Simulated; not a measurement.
# Geometry relaxation, with input and output: HfCo (part 1 of 2)

The run: geometry relaxation of HfCo (2 atoms in the cell). Method and program: DFT PBE, scalar-relativistic, plane waves, PAW, spin-polarised.

The structure derives from an entry of the Crystallography Open Database. It belongs to a series of runs on one base structure; here: film's bulk on the substrate's plane, third vector and atoms relaxed. Figures and captions count atoms from 1; the log counts them from 0 in places.

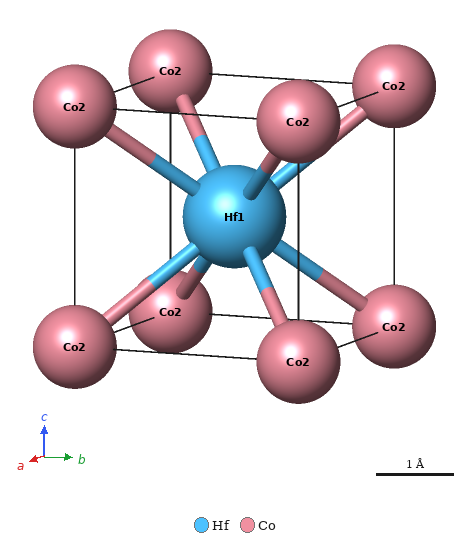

Figure 1. The input geometry (ball-and-stick view of the reduced cell, seen slightly off an axis; atoms are numbered from 1 in the order of the input). An atom can appear more than once, as a periodic image. Near neighbours in the periodic cell (some may lie outside the picture): Hf has 8 Co at 2.74 to 2.75 Å; Co has 8 Hf at 2.74 to 2.75 Å.

**Input**
```yaml
crystal:
  lattice:
    - [3.1736664295, 0.0, 0.0]
    - [0.0, 4.4882421071, 0.0]
    - [0.0, 2.2441210535, 2.2360746156]
  atoms:
    - { symbol: Hf, position: [0.5, 0.5, 0.0] }
    - { symbol: Co, position: [0.0, 0.0, 0.0], spin: 1.16 }
basis:
  ecutwfc: 420
kpoints:
  mp_grid: { grid: [11, 8, 15] }
hamiltonian:
  xc: pbe
scf:
  occupations: { method: gaussian, width: 0.1 }
output:
  forces: true
  stress: true
  eigenvalues: true
  populations: true
  write_density: true
  write_potential: true
  elf: true
  volumetric_format: npy
magnetization:
  spin_polarized: true
relax:
  adjacent_minimum: "off"
  f_tol: 0.01
  max_steps: 50
  cell: { fix: [a, b, gamma], stress_tol: 0.1 }
```

Launch command:
```bash
dft run input.yaml --threads 4 --pin off --max-ram 10240MiB --backend cpu --events-out ev --progress --plain --runs-dir out
```

**Log**
```
Warning: crystal.symmetry: narrowed to the stabiliser of the k-point mesh — unitary ops 8 → 4; excluded 4 operations that carry a point of the 11×8×15 mesh (shift [0, 0, 0]) off the mesh (the run samples exactly the mesh kpoints.mp_grid names, as under crystal.symmetry.detect: false, and its converged state has the mesh's symmetry, not the crystal's; ε∞, the Born charges and the force constants of a linear response (`dielectric:` by the response, `phonons.method: dfpt`) are averaged over those of the crystal's operations that the state keeps within a tolerance, where `mesh_tensors`, `unaveraged_element` or `gamma_mean_max_change_ev_ang2` stands beside them; a row that `dielectric.field_direction` solves alone is averaged likewise, with nothing beside; a Γ-centred mesh of equal divisions is mapped onto itself by every operation and keeps the whole group, as does a half-shifted one under kpoints.further_shifts: images)
Engine: dft, x86_64-unknown-linux-gnu
Pseudopotentials: kind: paw
Pseudopotential: Hf, paw, valence charge 26, recommended cutoff 420 eV (normal), Hf.paw
Pseudopotential: Co, paw, valence charge 17, recommended cutoff 420 eV (normal), Co.paw
Functional definition: PBE
  parameter kappa = 0.804
  parameter beta = 0.06672455060314922
  exchange = pbe_x(kappa = kappa, mu = beta*pi^2/3)
  correlation = pbe_c(beta = beta)
Crystal: 2 atoms, lattice volume = 31.851 Å³
Basis set: ecut = 420 eV, 619 PW (Γ), exchange–correlation on 48×60×48 points (8 copies of the dense FFT grid, shifted against one another)
Bands: 27, of which v1, the nominal top of the filled ones, is band 22 counted from 1 (21 counted from 0)
Symmetry: 4 space group operations
k-points: 366 of 1320
Non-local potential: Hf, projectors of the file, l = 0: 3, l = 1: 2, l = 2: 2, l = 3: 3
Non-local potential: Co, projectors of the file, l = 0: 3, l = 1: 2, l = 2: 3, l = 3: 1
PAW form: soft (Blöchl's): semilocal exchange-correlation on the pseudo side does not see the compensation charge
PAW one-centre angular grid: Hf, 590 points (default); XC on 64 Gauss nodes
PAW one-centre angular grid: Co, 590 points (default); XC on 64 Gauss nodes
Initial density: superposition of atomic densities (chi_scale 0.1, normalization cell)
Starting moments: Σ|m| = 1.16 μB on 1 of 2 sites
Initial wavefunctions: pseudopotential atomic-orbital guess
Functional: x = pbe(κ = 0.804, μ = 0.2195149727645171), c = pbe(β = 0.06672455060314922)
iter 1 solved again at ethr=2.12e-3 eV; its pass at ethr=3.10e-3 eV (dr2=9.12e-1 eV) is discarded
SCF iter   1: F=—  HF=-20847.587759 eV  |F-HF|=—  |Δ(HF+E_count)|=         —  Δρ=4.45e-2 (↑2.43e-2 ↓4.45e-2)  dr2=9.14e-1  dr2_m=7.72e-2  M=0.978 μB ∫|m|=1.291 μB  β_m=0.30  ethr=2.12e-3  ⟨swp⟩=1.0  Hψ=93553  notcnv=0
Mixer restart at iter 1: flushing history
preconditioner: auto → Kerker (q_TF=auto, 2.868 Å⁻¹)  [metal: Δε(μ)=0.001 eV  Ē_g=14.169 eV  σ=0.100 eV  W_gap=0.00  n_scr=18 (ndim 8)  ℏωp=37.8 eV  f_vac=0.000  D(μ)=0.92/eV (n_scr^D=6)]
spin=Collinear: Kerker preconditioning applied to the charge; magnetization (m = ρ↑ − ρ↓) channel mixes plain (no charge-response kernel on spin).
SCF iter   2: F=—  HF=-20847.526219 eV  |F-HF|=—  |Δ(HF+E_count)|=   6.15e-2  Δρ=2.61e-2 (↑2.06e-2 ↓2.61e-2)  dr2=7.28e-1  dr2_m=4.09e-2  M=0.973 μB ∫|m|=1.281 μB  β_m=0.42  ethr=2.12e-3  ⟨swp⟩=2.1  Hψ=25116  notcnv=0
SCF iter   3: F=—  HF=-20847.985022 eV  |F-HF|=—  |Δ(HF+E_count)|=   4.59e-1  Δρ=1.99e-2 (↑1.76e-2 ↓1.99e-2)  dr2=6.44e-1  dr2_m=1.32e-2  M=0.953 μB ∫|m|=1.264 μB  β_m=0.63  ethr=1.69e-3  ⟨swp⟩=2.0  Hψ=27982  notcnv=0  defer=468
SCF iter   4: F=—  HF=-20848.309072 eV  |F-HF|=—  |Δ(HF+E_count)|=   3.24e-1  Δρ=1.10e-2 (↑6.46e-3 ↓1.10e-2)  dr2=1.60e-1  dr2_m=2.72e-3  M=0.900 μB ∫|m|=1.204 μB  β_m=0.74  ethr=1.50e-3  ⟨swp⟩=2.7  Hψ=29627  notcnv=0  defer=545
SCF iter   5: F=—  HF=-20848.277153 eV  |F-HF|=—  |Δ(HF+E_count)|=         —  Δρ=8.71e-3 (↑8.71e-3 ↓6.87e-3)  dr2=3.93e-2  dr2_m=2.67e-4  M=0.891 μB ∫|m|=1.178 μB  β_m=0.74  ethr=3.73e-4  ⟨swp⟩=2.1  Hψ=38148  notcnv=0  defer=512
Mixer restart at iter 5: flushing history
SCF iter   6: F=—  HF=-20848.293402 eV  |F-HF|=—  |Δ(HF+E_count)|=   1.62e-2  Δρ=3.86e-3 (↑3.86e-3 ↓2.27e-3)  dr2=4.23e-3  dr2_m=4.75e-4  M=0.902 μB ∫|m|=1.194 μB  β_m=0.65  ethr=9.15e-5  ⟨swp⟩=2.1  Hψ=40059  notcnv=0  defer=515
SCF iter   7: F=—  HF=-20848.284654 eV  |F-HF|=—  |Δ(HF+E_count)|=   8.75e-3  Δρ=4.36e-3 (↑1.98e-3 ↓4.36e-3)  dr2=9.81e-3  dr2_m=4.41e-4  M=0.908 μB ∫|m|=1.203 μB  β_m=0.77  ethr=9.84e-6  ⟨swp⟩=2.1  Hψ=40660  notcnv=0  defer=502
SCF iter   8: F=—  HF=-20848.285300 eV  |F-HF|=—  |Δ(HF+E_count)|=   6.46e-4  Δρ=2.09e-3 (↑2.09e-3 ↓1.98e-3)  dr2=2.86e-3  dr2_m=1.72e-6  M=0.909 μB ∫|m|=1.209 μB  β_m=0.64  ethr=9.84e-6  ⟨swp⟩=2.0  Hψ=38974  notcnv=0  defer=486
SCF iter   9: F=—  HF=-20848.284390 eV  |F-HF|=—  |Δ(HF+E_count)|=   9.10e-4  Δρ=4.31e-4 (↑4.31e-4 ↓3.16e-4)  dr2=7.66e-5  dr2_m=1.44e-6  M=0.911 μB ∫|m|=1.211 μB  β_m=0.66  ethr=6.64e-6  ⟨swp⟩=2.0  Hψ=31121  notcnv=0  defer=488
SCF iter  10: F=—  HF=-20848.284423 eV  |F-HF|=—  |Δ(HF+E_count)|=   3.34e-5  Δρ=2.40e-4 (↑2.40e-4 ↓1.13e-4)  dr2=1.77e-5  dr2_m=1.74e-6  M=0.910 μB ∫|m|=1.210 μB  β_m=0.83  ethr=1.78e-7  ⟨swp⟩=2.3  Hψ=29317  notcnv=0  defer=488
SCF iter  11: F=—  HF=-20848.284428 eV  |F-HF|=—  |Δ(HF+E_count)|=   4.81e-6  Δρ=6.23e-5 (↑6.23e-5 ↓4.33e-5)  dr2=2.59e-7  dr2_m=6.94e-7  M=0.910 μB ∫|m|=1.211 μB  β_m=0.91  ethr=4.12e-8  ⟨swp⟩=2.0  Hψ=35482  notcnv=0  defer=488
SCF iter  12: F=—  HF=-20848.284428 eV  |F-HF|=—  |Δ(HF+E_count)|=   6.18e-8  Δρ=3.25e-5 (↑5.07e-6 ↓3.25e-5)  dr2=2.33e-7  dr2_m=7.38e-8  M=0.910 μB ∫|m|=1.211 μB  β_m=0.96  ethr=6.03e-10  ⟨swp⟩=2.1  Hψ=35592  notcnv=0  defer=488
SCF iter  13: F=—  HF=-20848.284428 eV  |F-HF|=—  |Δ(HF+E_count)|=   1.04e-8  Δρ=2.10e-6 (↑2.05e-6 ↓2.10e-6)  dr2=1.39e-9  dr2_m=4.23e-10  M=0.910 μB ∫|m|=1.211 μB  β_m=0.98  ethr=5.43e-10  ⟨swp⟩=2.0  Hψ=24273  notcnv=0  defer=488
SCF iter  14: F=-20848.284428 eV  HF=-20848.284428 eV  |F-HF|=2.10e-9  |Δ(HF+E_count)|=  9.53e-10  Δρ=2.49e-6 (↑8.65e-7 ↓2.49e-6)  dr2=2.34e-9  dr2_m=2.18e-10  M=0.910 μB ∫|m|=1.211 μB  ethr=3.22e-12  ⟨swp⟩=9.4  Hψ=126338  notcnv=0
SCF 1 converged in 14 iterations: F = -20848.284428 eV  dr2 = 2.34e-9
  greatest PAW one-centre occupation: 1.001 electrons in one spin orbital (limit 2), on the Co atom at site 1 (counted from 0), in its partial waves of l = 1
relax step   1: F+E_penalty+E_count = -20848.28442809 eV  Δ(F+E_penalty+E_count) = +0.000e0 eV  max|allowed force component| = 2.524e-29 eV/Å  Δτ_max = 0.0000 Å  P = -0.222 GPa  Ω = 31.851 Å³  fix = [a, b, gamma]  reactions: a -0.258, b -0.379 GPa  (14 SCF iters, dr2 threshold 1.00e-7 eV, accepted)
Crystal: 2 atoms, lattice volume = 31.846 Å³
Initial density: handed on by an earlier stage of this run
Starting moments: Σ|m| = 1.16 μB on 1 of 2 sites; this step starts from the density that it was given
Initial wavefunctions: those handed on with the density
iter 1 solved again at ethr=8.46e-9 eV; its pass at ethr=3.10e-3 eV (dr2=3.64e-6 eV) is discarded
SCF iter   1: F=—  HF=-20848.284435 eV  |F-HF|=—  |Δ(HF+E_count)|=         —  Δρ=1.60e-4 (↑9.46e-5 ↓1.60e-4)  dr2=4.96e-6  dr2_m=2.09e-6  M=0.910 μB ∫|m|=1.211 μB  β_m=0.65  ethr=8.46e-9  ⟨swp⟩=3.3  Hψ=107962  notcnv=0
preconditioner: auto → none  [metal: Δε(μ)=0.010 eV  Ē_g=14.833 eV  σ=0.100 eV  W_gap=0.05  n_scr=6 (ndim 8)  ℏωp=37.8 eV  f_vac=0.000  D(μ)=1.05/eV (n_scr^D=6)]
SCF iter   2: F=—  HF=-20848.284436 eV  |F-HF|=—  |Δ(HF+E_count)|=   1.62e-6  Δρ=6.00e-5 (↑3.50e-5 ↓6.00e-5)  dr2=8.73e-7  dr2_m=2.58e-7  M=0.910 μB ∫|m|=1.211 μB  β_m=0.52  ethr=8.46e-9  ⟨swp⟩=2.0  Hψ=31910  notcnv=0
SCF iter   3: F=—  HF=-20848.284437 eV  |F-HF|=—  |Δ(HF+E_count)|=   5.89e-7  Δρ=4.62e-5 (↑4.62e-5 ↓2.72e-5)  dr2=6.40e-7  dr2_m=1.37e-7  M=0.910 μB ∫|m|=1.211 μB  β_m=0.46  ethr=2.03e-9  ⟨swp⟩=2.0  Hψ=35684  notcnv=0
SCF iter   4: F=—  HF=-20848.284437 eV  |F-HF|=—  |Δ(HF+E_count)|=   5.75e-8  Δρ=1.61e-5 (↑7.79e-6 ↓1.61e-5)  dr2=4.10e-8  dr2_m=2.69e-8  M=0.910 μB ∫|m|=1.211 μB  β_m=0.59  ethr=1.49e-9  ⟨swp⟩=2.0  Hψ=34333  notcnv=0
SCF iter   5: F=—  HF=-20848.284437 eV  |F-HF|=—  |Δ(HF+E_count)|=   7.02e-8  Δρ=6.10e-6 (↑4.74e-6 ↓6.10e-6)  dr2=1.14e-9  dr2_m=8.09e-9  M=0.910 μB ∫|m|=1.211 μB  β_m=0.79  ethr=9.53e-11  ⟨swp⟩=2.1  Hψ=32047  notcnv=0
SCF iter   6: F=—  HF=-20848.284437 eV  |F-HF|=—  |Δ(HF+E_count)|=   1.73e-8  Δρ=1.17e-5 (↑2.49e-6 ↓1.17e-5)  dr2=6.12e-8  dr2_m=6.81e-9  M=0.910 μB ∫|m|=1.211 μB  β_m=0.80  ethr=2.66e-12  ⟨swp⟩=2.9  Hψ=40234  notcnv=0
SCF iter   7: F=-20848.284437 eV  HF=-20848.284437 eV  |F-HF|=7.44e-9  |Δ(HF+E_count)|=   3.65e-9  Δρ=4.58e-6 (↑9.95e-7 ↓4.58e-6)  dr2=7.16e-9  dr2_m=1.12e-9  M=0.910 μB ∫|m|=1.211 μB  ethr=2.66e-12  ⟨swp⟩=5.7  Hψ=124025  notcnv=0
SCF 2 converged in 7 iterations: F = -20848.284437 eV  dr2 = 7.16e-9
relax step   2: F+E_penalty+E_count = -20848.28443698 eV  Δ(F+E_penalty+E_count) = -8.889e-6 eV  max|allowed force component| = 0.000e0 eV/Å  Δτ_max = 0.0000 Å  P = -0.199 GPa  Ω = 31.846 Å³  energy of the carried Pulay correction = +3.225e-6 eV  fix = [a, b, gamma]  reactions: a -0.245, b -0.366 GPa  (7 SCF iters, dr2 threshold 5.02e-8 eV, accepted)
Crystal: 2 atoms, lattice volume = 31.848 Å³
iter 1 solved again at ethr=1.76e-9 eV; its pass at ethr=3.10e-3 eV (dr2=7.55e-7 eV) is discarded
SCF iter   1: F=—  HF=-20848.284452 eV  |F-HF|=—  |Δ(HF+E_count)|=         —  Δρ=7.47e-5 (↑4.26e-5 ↓7.47e-5)  dr2=1.04e-6  dr2_m=4.41e-7  M=0.910 μB ∫|m|=1.211 μB  β_m=0.65  ethr=1.76e-9  ⟨swp⟩=3.4  Hψ=107884  notcnv=0
preconditioner: auto → none  [metal: Δε(μ)=0.017 eV  Ē_g=14.832 eV  σ=0.100 eV  W_gap=0.09  n_scr=6 (ndim 8)  ℏωp=37.8 eV  f_vac=0.000  D(μ)=1.06/eV (n_scr^D=6)]
SCF iter   2: F=—  HF=-20848.284452 eV  |F-HF|=—  |Δ(HF+E_count)|=   3.71e-7  Δρ=2.57e-5 (↑1.41e-5 ↓2.57e-5)  dr2=1.15e-7  dr2_m=5.57e-8  M=0.910 μB ∫|m|=1.211 μB  β_m=0.54  ethr=1.76e-9  ⟨swp⟩=2.0  Hψ=31574  notcnv=0
SCF iter   3: F=—  HF=-20848.284452 eV  |F-HF|=—  |Δ(HF+E_count)|=   1.26e-7  Δρ=1.75e-5 (↑1.75e-5 ↓1.05e-5)  dr2=9.40e-8  dr2_m=1.88e-8  M=0.910 μB ∫|m|=1.211 μB  β_m=0.47  ethr=2.67e-10  ⟨swp⟩=2.0  Hψ=35688  notcnv=0
SCF iter   4: F=—  HF=-20848.284452 eV  |F-HF|=—  |Δ(HF+E_count)|=   6.48e-9  Δρ=6.73e-6 (↑3.51e-6 ↓6.73e-6)  dr2=8.96e-9  dr2_m=3.92e-9  M=0.910 μB ∫|m|=1.211 μB  β_m=0.55  ethr=2.19e-10  ⟨swp⟩=2.0  Hψ=35520  notcnv=0
SCF iter   5: F=-20848.284452 eV  HF=-20848.284452 eV  |F-HF|=1.06e-8  |Δ(HF+E_count)|=   1.23e-8  Δρ=6.32e-6 (↑1.44e-6 ↓6.32e-6)  dr2=1.37e-8  dr2_m=2.28e-9  M=0.910 μB ∫|m|=1.211 μB  ethr=2.08e-11  ⟨swp⟩=6.1  Hψ=122980  notcnv=0
SCF 3 converged in 5 iterations: F = -20848.284452 eV  dr2 = 1.37e-8
relax step   3: F+E_penalty+E_count = -20848.28445219 eV  Δ(F+E_penalty+E_count) = -1.520e-5 eV  max|allowed force component| = 2.524e-29 eV/Å  Δτ_max = 0.0000 Å  P = -0.207 GPa  Ω = 31.848 Å³  energy of the carried Pulay correction = +2.180e-6 eV  fix = [a, b, gamma]  reactions: a -0.249, b -0.370 GPa  (5 SCF iters, dr2 threshold 3.44e-8 eV, accepted)
Initial wavefunctions: pseudopotential atomic-orbital guess (no wavefunctions were taken with the density)
iter 1 solved again at ethr=4.94e-9 eV; its pass at ethr=3.10e-3 eV (dr2=2.12e-6 eV) is discarded
SCF iter   1: F=—  HF=-20848.284451 eV  |F-HF|=—  |Δ(HF+E_count)|=         —  Δρ=2.88e-6 (↑2.52e-6 ↓2.88e-6)  dr2=1.01e-9  dr2_m=1.07e-9  M=0.910 μB ∫|m|=1.211 μB  β_m=0.65  ethr=4.94e-9  ⟨swp⟩=4.6  Hψ=147815  notcnv=0
SCF iter   2: F=—  HF=-20848.284451 eV  |F-HF|=—  |Δ(HF+E_count)|=   2.87e-8  Δρ=1.86e-6 (↑8.01e-7 ↓1.86e-6)  dr2=4.98e-10  dr2_m=3.96e-10  M=0.910 μB ∫|m|=1.211 μB  β_m=0.62  ethr=2.36e-12  ⟨swp⟩=2.9  Hψ=40280  notcnv=0
SCF iter   3: F=—  HF=-20848.284451 eV  |F-HF|=—  |Δ(HF+E_count)|=  8.26e-10  Δρ=1.86e-6 (↑1.86e-6 ↓6.95e-7)  dr2=4.62e-10  dr2_m=3.76e-10  M=0.910 μB ∫|m|=1.211 μB  β_m=0.62  ethr=1.16e-12  ⟨swp⟩=2.0  Hψ=35712  notcnv=0
SCF iter   4: F=—  HF=-20848.284451 eV  |F-HF|=—  |Δ(HF+E_count)|=  1.46e-11  Δρ=9.58e-7 (↑2.18e-7 ↓9.58e-7)  dr2=1.92e-10  dr2_m=6.96e-11  M=0.910 μB ∫|m|=1.211 μB  β_m=0.66  ethr=1.07e-12  ⟨swp⟩=2.0  Hψ=35643  notcnv=0
SCF iter   5: F=—  HF=-20848.284451 eV  |F-HF|=—  |Δ(HF+E_count)|=  1.35e-10  Δρ=6.10e-7 (↑6.10e-7 ↓2.75e-7)  dr2=3.24e-11  dr2_m=4.89e-11  M=0.910 μB ∫|m|=1.211 μB  β_m=0.69  ethr=1.00e-12  ⟨swp⟩=2.0  Hψ=31796  notcnv=0
SCF iter   6: F=-20848.284451 eV  HF=-20848.284451 eV  |F-HF|=1.09e-11  |Δ(HF+E_count)|=  7.28e-12  Δρ=2.58e-7 (↑6.83e-8 ↓2.58e-7)  dr2=1.75e-11  dr2_m=5.13e-12  M=0.910 μB ∫|m|=1.211 μB  ethr=1.00e-12  ⟨swp⟩=5.0  Hψ=101088  notcnv=0
SCF 4 converged in 6 iterations: F = -20848.284451 eV  dr2 = 1.75e-11
relax step   4: F+E_penalty+E_count = -20848.28445117 eV  Δ(F+E_penalty+E_count) = +1.014e-6 eV  max|allowed force component| = 5.364e-29 eV/Å  Δτ_max = 0.0000 Å  P = -0.207 GPa  Ω = 31.848 Å³  fix = [a, b, gamma]  reactions: a -0.249, b -0.370 GPa  stress off target by 1.93e-3 GPa on what of the cell is left free  SCF on the basis re-selected at this cell (its energy is not comparable with the rows above)  (6 SCF iters)
```

Time and hardware: the PBE cell relaxation behind this (2 atoms in its input) needed 46 s of wall time on 4 threads of Intel Xeon Platinum 8488C (Sapphire Rapids), with a peak memory of 0.86 GiB. The host was shared with other jobs. The program was a development build.
